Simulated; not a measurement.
# Relaxation around a Mg interstitial in ZnS

A Mg interstitial in ZnS, a crystal with space group F4̄3m: neutral, in a supercell of 55 atoms whose total spin moment was set to 2 μB. The atoms were relaxed with r²SCAN.

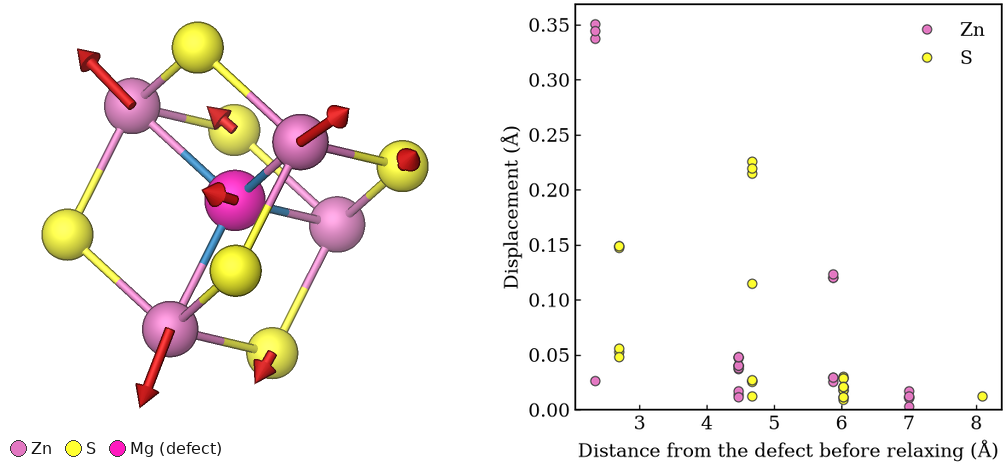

Left: the surroundings of the defect before relaxing, with arrows 4 times as long as the displacements. Right: how far each other atom moves.

The nearest neighbours of the Mg atom are four Zn. Their distance from it grows from 2.33 to 2.59 Å on average. They don't all do so alike: afterwards they lie between 2.50 and 2.63 Å away. Three S from farther out come as near as that, 2.54–2.55 Å away. Mg itself leaves the site's centre by 0.19 Å. The largest displacement of another atom is 0.35 Å; beyond 5.7 Å, half the shortest distance between a defect and its periodic image, no atom moves by more than 0.13 Å.

Cost of the run (relaxation of atoms, r2SCAN, spin-polarised, MgZn27S27, 55 atoms, k-mesh 1×1×1, cutoff 500 eV): 9 min of wall time on 4 threads of Arm Neoverse V1, shared host.
